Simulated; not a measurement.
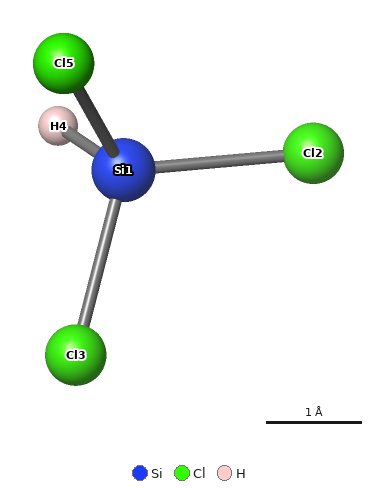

*The structure as given in the input (ball-and-stick view, seen at a tilt; atoms are numbered from 1 in the order of the input).*

Geometry relaxation of SiHCl3

The run: geometry relaxation of SiHCl3. Method and program: RKS PBE0-D4/def2-TZVP.

Figures and captions count atoms from 1; the log counts them from 0 in places.

What the program printed:
```
Functional definition: PBE0
  name "PBE0"
  cite "Adamo & Barone, J. Chem. Phys. 110, 6158 (1999) doi:10.1063/1.478522"
  cite "Perdew, Burke & Ernzerhof, Phys. Rev. Lett. 77, 3865 (1996) doi:10.1103/PhysRevLett.77.3865"
  parent pbe
  parameter a = 0.25
  parameter kappa = 0.804
  parameter beta = 0.06672455060314922
  exchange = (1 - a)*pbe_x(kappa = kappa, mu = beta*pi^2/3) + a*exact_x
  correlation = pbe_c(beta = beta)
1116 factors; their error is unknown
mean field evaluation 1: about -45451.3314 eV, gradient 1.5e1 eV
mean field evaluation 2: about -45451.5868 eV, gradient 1.2e1 eV
mean field evaluation 4: about -45451.7983 eV, gradient 9.0e-1 eV
mean field evaluation 8: about -45451.9455 eV, gradient 1.4e-2 eV
mean field -45451.94553736 eV, -1670.3281900626 hartree, gradient 1.6e-5 eV, S^2 0.000000; 0 other end points of the search recorded, 0 dependent functions left out
the calculation of the forces begins
reference -45451.94556520 eV, -1670.3281910858 hartree; 33, 33 occupied and 121, 121 virtual orbitals, 1116 factors
relax step   1: F+E_penalty+E_count = -45452.10458336 eV  Δ(F+E_penalty+E_count) = +0.000e0 eV  max|allowed force component| = 2.975e-1 eV/Å  Δτ_max = 0.0000 Å  (23 SCF iters, accepted)
these checks for a lower state are left out or cut short: starts, cluster_reference, orbital_swaps, neighbouring_geometries, increment
1116 factors; their error is unknown
mean field evaluation 16: about -45451.8031 eV, gradient 6.9e-3 eV
mean field -45451.94805012 eV, -1670.3282824050 hartree, gradient 6.4e-5 eV, S^2 0.000000; 0 other end points of the search recorded, 0 dependent functions left out
the calculation of the forces begins
reference -45451.94807796 eV, -1670.3282834282 hartree; 33, 33 occupied and 121, 121 virtual orbitals, 1116 factors
relax step   2: F+E_penalty+E_count = -45452.10747066 eV  Δ(F+E_penalty+E_count) = -2.887e-3 eV  max|allowed force component| = 5.065e-2 eV/Å  Δτ_max = 0.0214 Å  (24 SCF iters, accepted)
these checks for a lower state are left out or cut short: starts, cluster_reference, orbital_swaps, neighbouring_geometries, increment
1116 factors; their error is unknown
mean field -45451.94885114 eV, -1670.3283118419 hartree, gradient 5.9e-5 eV, S^2 0.000000; 0 other end points of the search recorded, 0 dependent functions left out
the calculation of the forces begins
reference -45451.94887897 eV, -1670.3283128648 hartree; 33, 33 occupied and 121, 121 virtual orbitals, 1116 factors
relax step   3: F+E_penalty+E_count = -45452.10812139 eV  Δ(F+E_penalty+E_count) = -6.507e-4 eV  max|allowed force component| = 1.916e-2 eV/Å  Δτ_max = 0.0099 Å  (25 SCF iters, accepted)
these checks for a lower state are left out or cut short: starts, cluster_reference, orbital_swaps, neighbouring_geometries, increment
1116 factors; their error is unknown
mean field -45451.94887249 eV, -1670.3283126266 hartree, gradient 4.4e-5 eV, S^2 0.000000; 0 other end points of the search recorded, 0 dependent functions left out
the calculation of the forces begins
reference -45451.94890033 eV, -1670.3283136495 hartree; 33, 33 occupied and 121, 121 virtual orbitals, 1116 factors
relax step   4: F+E_penalty+E_count = -45452.10814265 eV  Δ(F+E_penalty+E_count) = -2.125e-5 eV  max|allowed force component| = 1.615e-3 eV/Å  Δτ_max = 0.0015 Å  (18 SCF iters, accepted)
1116 factors; their error is unknown
mean field evaluation 32: about -45451.5895 eV, gradient 1.2e1 eV
```

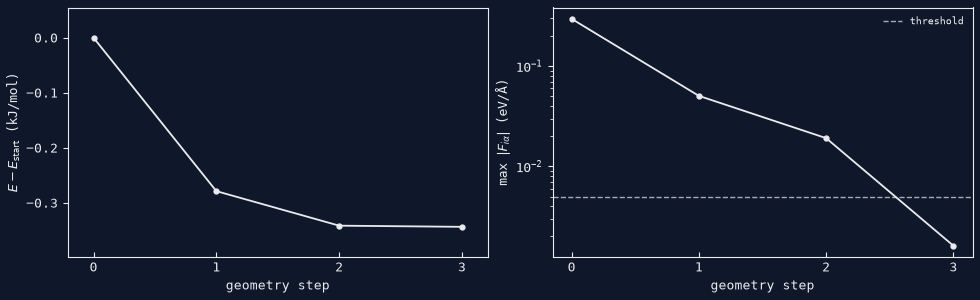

*Progress of the relaxation, step by step (the first geometry is step 0 here and step 1 in the log).*

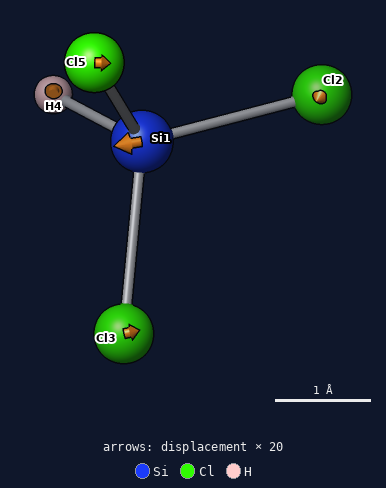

*The starting structure with the displacements as orange arrows, magnified 20 times (ball-and-stick view, seen at a tilt). The two geometries are laid on each other by the best rigid fit.*

The atom that moves furthest after the best rigid fit is Si1 (0.016 Å). By element the largest moves are Si 0.016 Å, H 0.010 Å, Cl 0.009 Å. Among the contacts that change: Si1–Cl2 2.019 → 2.030 Å, Si1–Cl3 2.037 → 2.030 Å. The energy falls by 0.34 kJ/mol in 3 geometry steps. The largest force component goes from 0.3 to 0.0016 eV/Å. (Atoms are counted from 1 in the order of the input.)

```
mean field -45451.94887249 eV, -1670.3283126266 hartree, gradient 4.4e-5 eV, S^2 0.000000; 1 other end points of the search recorded, 0 dependent functions left out
the calculation of the forces begins
reference -45451.94890033 eV, -1670.3283136495 hartree; 33, 33 occupied and 121, 121 virtual orbitals, 1116 factors
Total energy: -45452.10817048 eV, -1670.3341667198 hartree
Atom 0 at     0.696358     0.992848    -0.688713 Å, force     0.001615     0.000102     0.001067 eV/Å
Atom 1 at    -0.992255     0.834085    -1.803477 Å, force    -0.001008    -0.000350    -0.000347 eV/Å
Atom 2 at     0.208886     1.531123     1.206660 Å, force     0.000230    -0.000626    -0.001149 eV/Å
Atom 3 at     1.575769     2.012772    -1.275861 Å, force    -0.000009    -0.000206     0.000244 eV/Å
Atom 4 at     1.659309    -0.793678    -0.659307 Å, force    -0.000828     0.001080     0.000184 eV/Å
Dipole moment:     0.096761     0.112323    -0.064725 e Å
```

Trajectory as extended XYZ (Å, eV, eV/Å), 4 frames, from step=1 to step=4:
```
5
Properties=species:S:1:pos:R:3:forces:R:3 step=1 energy=-45452.10458
Si    0.6825    0.9903   -0.6958    0.2975  -0.0196   0.2443
Cl   -0.9946    0.8376   -1.8097   -0.1357  -0.0290  -0.0684
Cl    0.2164    1.5347    1.2105   -0.0244  -0.0458  -0.1200
H     1.5757    2.0065   -1.2685   -0.0323   0.0109  -0.0367
Cl    1.6681   -0.7919   -0.6572   -0.1051   0.0834  -0.0192
5
Properties=species:S:1:pos:R:3:forces:R:3 step=2 energy=-45452.10747
Si    0.7018    0.9960   -0.6885   -0.0229  -0.0358   0.0267
Cl   -0.9883    0.8306   -1.7960   -0.0449   0.0121  -0.0506
Cl    0.2025    1.5303    1.2054    0.0343   0.0074  -0.0019
H     1.5778    2.0170   -1.2793    0.0093  -0.0076   0.0159
Cl    1.6543   -0.7967   -0.6622    0.0242   0.0238   0.0099
5
Properties=species:S:1:pos:R:3:forces:R:3 step=3 energy=-45452.10812
Si    0.6963    0.9932   -0.6891   -0.0124  -0.0012  -0.0077
Cl   -0.9936    0.8335   -1.8038    0.0192   0.0038   0.0103
Cl    0.2094    1.5307    1.2063   -0.0035   0.0029   0.0037
H     1.5769    2.0128   -1.2751   -0.0049   0.0001  -0.0038
Cl    1.6592   -0.7930   -0.6589    0.0017  -0.0055  -0.0026
5
Properties=species:S:1:pos:R:3:forces:R:3 step=4 energy=-45452.10814
Si    0.6964    0.9928   -0.6887    0.0016   0.0001   0.0011
Cl   -0.9923    0.8341   -1.8035   -0.0010  -0.0003  -0.0003
Cl    0.2089    1.5311    1.2067    0.0002  -0.0006  -0.0011
H     1.5758    2.0128   -1.2759    0.0000  -0.0002   0.0002
Cl    1.6593   -0.7937   -0.6593   -0.0008   0.0011   0.0002
```

The run was set up as follows.

The input:
```yaml
crystal:
  periodic: [false, false, false]
  atoms:
    - {symbol: Si, position_ang: [0.682545, 0.990296, -0.695830]}
    - {symbol: Cl, position_ang: [-0.994561, 0.837576, -1.809681]}
    - {symbol: Cl, position_ang: [0.216363, 1.534703, 1.210455]}
    - {symbol: H, position_ang: [1.575652, 2.006505, -1.268491]}
    - {symbol: Cl, position_ang: [1.668067, -0.791930, -0.657152]}
basis:
  gaussian: {orbitals: def2-TZVP}
hamiltonian: {xc: pbe0, dispersion: d4}
relax: {f_tol: 0.005, max_steps: 200}
```

Launched with:
```bash
dft run in.yaml --threads 8 --pin off --events-out ev --progress --plain --max-ram 19148MiB
```

Summary:

| quantity | value |
| --- | --- |
| outcome | converged |
| total energy | −45452.1082 eV |
| mean-field energy | −45451.9489 eV |
| dispersion energy | −0.1593 eV |
| SCF solution under orbital rotations | stable |
| largest force (length of the vector) at the end | 0.002 eV/Å |
| dipole moment | 0.78 D |
| hardware | 8 threads of Arm Neoverse V2, 23 GiB of memory available, shared host |
| wall time | 4.2 s (CPU time 29 s) |
| peak memory | 0.49 GiB |
